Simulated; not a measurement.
Single-point calculation, with input and output: AlInSb$_{2}$

System: AlInSb$_{2}$ (P-4m2, 4 atoms in the cell).
Method: DFT PBEsol, scalar-relativistic, plane waves, PAW, no spin polarisation.

The structure derives from a Materials Project entry. It belongs to a series of runs on one base structure; here: strain +0.0300 x Voigt [1, 1, 0, 0, 0, 0], atoms carried along. Figures and captions count atoms from 1; the log counts them from 0 in places.

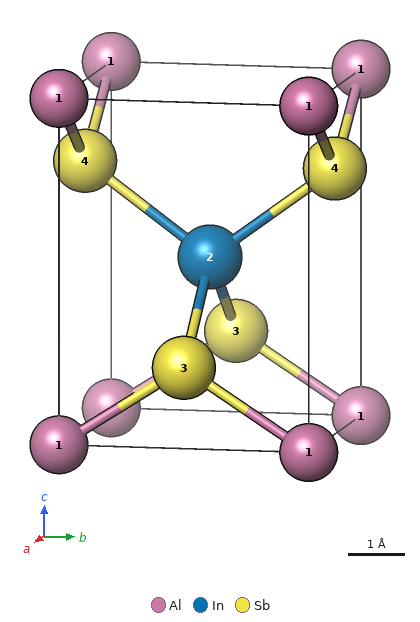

The structure (ball-and-stick view of the cell of the calculation, seen slightly off an axis; atoms are numbered from 1 in the order of the input).

### The input
```yaml
crystal:
  lattice:
    - [4.6118755259, 0.0, 0.0]
    - [0.0, 4.6118755259, 0.0]
    - [0.0, 0.0, 6.3307047615]
  atoms:
    - { symbol: Al, position: [0.0, 0.0, 0.0] }
    - { symbol: In, position: [0.5, 0.5, 0.5] }
    - { symbol: Sb, position: [0.0, 0.5, 0.233493342] }
    - { symbol: Sb, position: [0.5, 0.0, 0.766506658] }
basis:
  ecutwfc: 420
kpoints:
  mp_grid: { grid: [8, 8, 6] }
hamiltonian:
  xc: pbesol
scf:
  occupations: { method: gaussian, width: 0.05 }
output:
  forces: true
  stress: true
  eigenvalues: true
  write_density: true
  write_potential: true
  elf: true
  volumetric_format: npy
```

Machine: 1 thread of Intel Xeon @ 2.50GHz (Skylake/Cascade Lake), 192 GiB of memory available, shared host.

Command:
```bash
dft run input.yaml --threads 1 --pin off --max-ram 2560MiB --backend cpu --events-out ev --progress --plain --runs-dir out
```

### The program's output
```
Engine: dft, x86_64-unknown-linux-gnu
Pseudopotentials: kind: paw
Pseudopotential: Al, paw, valence charge 3, recommended cutoff 420 eV (normal), Al.paw
Pseudopotential: In, paw, valence charge 13, recommended cutoff 420 eV (normal), In.paw
Pseudopotential: Sb, paw, valence charge 15, recommended cutoff 420 eV (normal), Sb.paw
Functional definition: PBEsol
  exchange = pbesol_x
  correlation = pbesol_c
Crystal: 4 atoms, lattice volume = 134.650 Å³
Basis set: ecut = 420 eV, 2637 PW (Γ), exchange–correlation on 64×64×90 points (8 copies of the dense FFT grid, shifted against one another)
Bands: 28, of which v1, the nominal top of the filled ones, is band 23 counted from 1 (22 counted from 0)
Symmetry: 8 space group operations
Space group: P-4m2 (ITA 115), of the structure as read, at distance tolerance 5.1e-5 Å
k-points: 60 of 384 (time reversal used)
Non-local potential: Al, projectors of the file, l = 0: 2, l = 1: 2, l = 2: 1
Non-local potential: In, projectors of the file, l = 0: 2, l = 1: 2, l = 2: 2, l = 3: 2
Non-local potential: Sb, projectors of the file, l = 0: 2, l = 1: 2, l = 2: 2, l = 3: 2
PAW form: soft (Blöchl's): semilocal exchange-correlation on the pseudo side does not see the compensation charge
PAW frozen core: Al, regenerated for the run's functional, and the local potential with it (the file was generated under x = pbe(κ = 0.804, μ = 0.2195149727645171), c = pbe(β = 0.06672455060314922))
PAW frozen core: In, regenerated for the run's functional, and the local potential with it (the file was generated under x = pbe(κ = 0.804, μ = 0.2195149727645171), c = pbe(β = 0.06672455060314922))
PAW frozen core: Sb, regenerated for the run's functional, and the local potential with it (the file was generated under x = pbe(κ = 0.804, μ = 0.2195149727645171), c = pbe(β = 0.06672455060314922))
PAW one-centre angular grid: Al, 110 points (default); XC on 64 Gauss nodes
PAW one-centre angular grid: In, 590 points (default); XC on 64 Gauss nodes
PAW one-centre angular grid: Sb, 590 points (default); XC on 64 Gauss nodes
Initial density: superposition of atomic densities (neutral atoms: chi_scale 0, normalization atom), corrected by the library's trained network
Initial wavefunctions: pseudopotential atomic-orbital guess
Functional: x = pbesol(κ = 0.804, μ = 0.12345679012345678), c = pbesol(β = 0.046)
SCF iter   1: F=—  HF=-18866.428207 eV  |F-HF|=—  |Δ(HF+E_count)|=         —  Δρ=3.18e-3  dr2=2.18e-2  ethr=1.77e-3  ⟨swp⟩=7.2  Hψ=7884  notcnv=0
preconditioner: auto → Resta (q_TF=auto, 2.281 Å⁻¹)  ε∞=3.2  [insulator: Δε(μ)=0.155 eV  Ē_g=11.081 eV  σ=0.050 eV  W_gap=0.97  n_scr=28 (ndim 8)  ℏωp=16.3 eV  f_vac=0.072  D(μ)=0.02/eV (n_scr^D=0)  ε∞_Penn≈3.2]
SCF iter   2: F=—  HF=-18866.419814 eV  |F-HF|=—  |Δ(HF+E_count)|=   8.39e-3  Δρ=1.72e-3  dr2=6.36e-3  ethr=4.74e-5  ⟨swp⟩=2.4  Hψ=2881  notcnv=0  defer=1
SCF iter   3: F=—  HF=-18866.419001 eV  |F-HF|=—  |Δ(HF+E_count)|=   8.13e-4  Δρ=5.72e-4  dr2=4.38e-4  ethr=1.38e-5  ⟨swp⟩=2.1  Hψ=2441  notcnv=0  defer=2
SCF iter   4: F=—  HF=-18866.419004 eV  |F-HF|=—  |Δ(HF+E_count)|=   2.96e-6  Δρ=1.57e-4  dr2=8.11e-5  ethr=9.52e-7  ⟨swp⟩=2.1  Hψ=2487  notcnv=0  defer=2
SCF iter   5: F=—  HF=-18866.419052 eV  |F-HF|=—  |Δ(HF+E_count)|=   4.82e-5  Δρ=8.86e-5  dr2=1.97e-5  ethr=1.76e-7  ⟨swp⟩=2.0  Hψ=1993  notcnv=0  defer=2
SCF iter   6: F=—  HF=-18866.419063 eV  |F-HF|=—  |Δ(HF+E_count)|=   1.05e-5  Δρ=3.73e-5  dr2=2.29e-6  ethr=4.29e-8  ⟨swp⟩=2.0  Hψ=2101  notcnv=0  defer=2
SCF iter   7: F=-18866.419063 eV  HF=-18866.419063 eV  |F-HF|=4.65e-9  |Δ(HF+E_count)|=   5.04e-7  Δρ=6.71e-6  dr2=6.05e-8  ethr=2.17e-10  ⟨swp⟩=12.8  Hψ=13480  notcnv=0
SCF 1 converged in 7 iterations: F = -18866.419063 eV  dr2 = 6.05e-8
  greatest PAW one-centre occupation: 0.996 electrons in one spin orbital (limit 2), on the Sb atom at site 3 (counted from 0), in its partial waves of l = 2
```

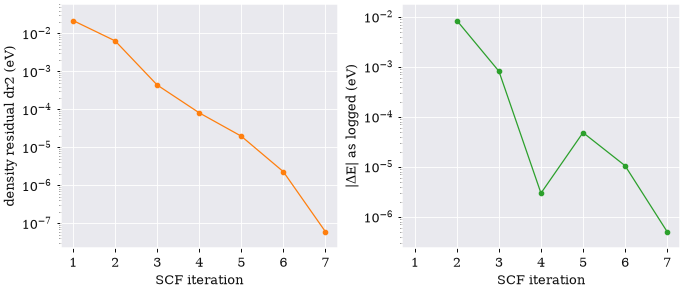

Convergence of the self-consistent field: density residual dr2 and size of the energy change against the SCF iteration. The residual falls at every step.

```
SCF converged after 7 iterations
Free energy (F): -18866.419063 eV
Harris-Foulkes:  -18866.419063 eV  (|F-HF|=4.65e-9)
Internal energy: -18866.419042 eV  (E = F + TS)
E sigma→0 (E₀):  -18866.419053 eV
Entropy (-TS):   -0.000021 eV (-0.005 meV/atom)
Fermi energy:    6.006359 eV
--- Per-component energies (eV) ---
  E_band       = -502.873366
  E_kinetic    = 678.059387
  E_local      = -5392.969786  (includes V_loc(G=0)·N_el)
  E_nonlocal   = 1108.360864
  E_hartree    = 2360.991776
  E_xc         = -525.136958
  E_vxc        = -318.903720  (∫ρ·V_xc dr)
  E_paw        = -13540.547992  (= ΣΔE_a)
  E_vpaw       = -1299.411678  (= ΣTr[D̂ρ^β])
  E_aug_tail   = 0.000019  (compensation charges beyond the density's cutoff)
  E_ewald      = -3556.095107
  E_core_change = 0.918756  (= ΣΔE_core)
  E_smearing   = -0.000021  (= −TS)
  E_closure    = -0.000000  (closes the sum)
  Σ components = -18866.419063   (vs F -18866.419063, Δ=0.00e0)
--- Forces (eV/Å), atoms counted from 1 ---
  atom   1  Al    -0.00000000     0.00000000     0.00000000
  atom   2  In    -0.00000000     0.00000000     0.00000000
  atom   3  Sb     0.00000000    -0.00000000     0.00559431
  atom   4  Sb     0.00000000    -0.00000000    -0.00559431
  max |Σ_I F_I| component: 8.67e-17 eV/Å
--- Stress (GPa, compression-positive) ---
       -2.821428       0.000000       0.000000
        0.000000      -2.821428      -0.000000
        0.000000      -0.000000      -1.851761
  P = ⅓ Tr σ = -2.4982 GPa (-24.982 kbar)
--- Band table (eV; the first three rows and the last of 60) ---
  k-point 0: bands = ["-22.3293", "-22.3293", "-22.3288", "-22.3272", "-22.3139", "-22.3139", "-22.3094", "-22.3075", "-22.3067", "-22.3058", "-8.3757", "-8.3230", "-8.3230", "-8.2774", "-8.2679", "-4.4102", "-2.6107", "0.5611", "3.7502", "3.7502", "5.8825", "5.9258", "5.9258", "6.0768", "7.1448", "7.3022", "8.9557", "8.9830"]
  k-point 1: bands = ["-22.3293", "-22.3293", "-22.3287", "-22.3273", "-22.3139", "-22.3139", "-22.3093", "-22.3076", "-22.3067", "-22.3058", "-8.3759", "-8.3231", "-8.3231", "-8.2771", "-8.2679", "-4.3302", "-2.8173", "0.8651", "3.8369", "3.8369", "4.8271", "5.6738", "5.6738", "6.8973", "7.1866", "7.6892", "8.6900", "9.3396"]
  k-point 2: bands = ["-22.3293", "-22.3293", "-22.3284", "-22.3276", "-22.3140", "-22.3140", "-22.3090", "-22.3079", "-22.3066", "-22.3059", "-8.3765", "-8.3233", "-8.3233", "-8.2767", "-8.2679", "-4.0961", "-3.2623", "1.5920", "3.7147", "4.0811", "4.0811", "5.1658", "5.1658", "7.0881", "7.6100", "8.3286", "8.4911", "10.1665"]
  k-point 59: bands = ["-22.3303", "-22.3290", "-22.3252", "-22.3252", "-22.3162", "-22.3133", "-22.3093", "-22.3093", "-22.3046", "-22.3046", "-8.3613", "-8.3613", "-8.3017", "-8.2827", "-8.2677", "-2.6576", "-2.6576", "0.5494", "0.6501", "3.1401", "3.3210", "3.4469", "3.4469", "9.6355", "10.0157", "10.0157", "10.0293", "10.3371"]
```

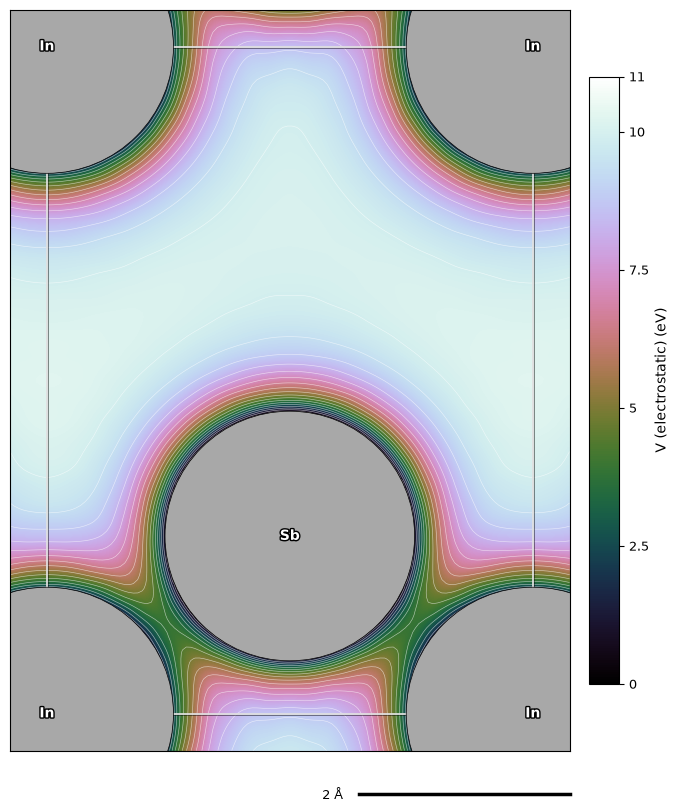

Electrostatic potential (local pseudopotential plus Hartree) felt by an electron on the (100) plane of the conventional cell. Grey discs, where drawn, cover atomic cores. Outside the cores the potential energy rises away from the atoms and is highest about 2.7 Å from the nearest atoms; outside the discs it spans about 10 eV, and its zero is arbitrary. In a PAW calculation such maps are meaningful between the atoms, not at the nuclei.

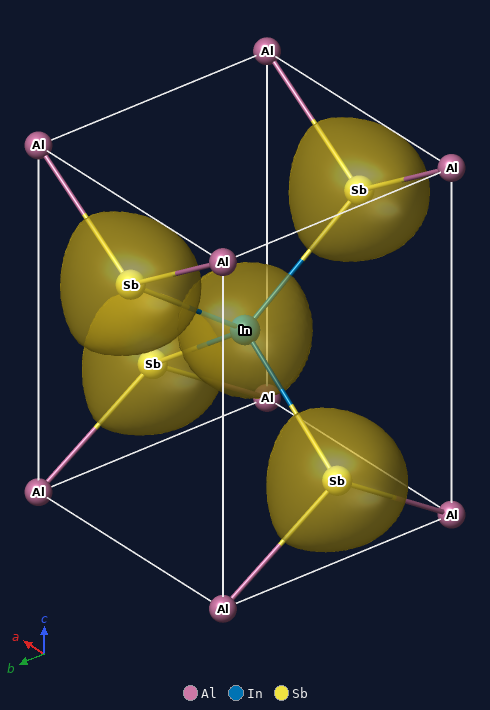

Isosurface of the valence electron density at 0.4 e/Å³ (yellow), seen at an oblique angle. Sticks mark near contacts. The outline is the cell set on symmetry axes. At this value the density breaks into separate islands; it holds about 70 % of the electrons treated as valence (semicore included). It is pinched off along the Al–Sb (2.74 Å) and In–Sb (2.86 Å) contacts. On the grid the lowest density along these lines, outside the cores, is 0.28 e/Å³ (Al–Sb, 2.74 Å) and 0.33 e/Å³ (In–Sb, 2.86 Å).

### Summary

| quantity | value |
| --- | --- |
| outcome | converged |
| space group (tolerance 0.01 Å) | P-4m2 (115) |
| electrons treated | 46 |
| free energy | −18866.4191 eV |
| Fermi energy | 6.006 eV |
| gap on the k-point mesh | 0.15 eV |
| pressure | −2.50 GPa |
| largest force (length of the vector) | 0.006 eV/Å |
| wall time | 37 s |
| peak memory | 0.52 GiB |
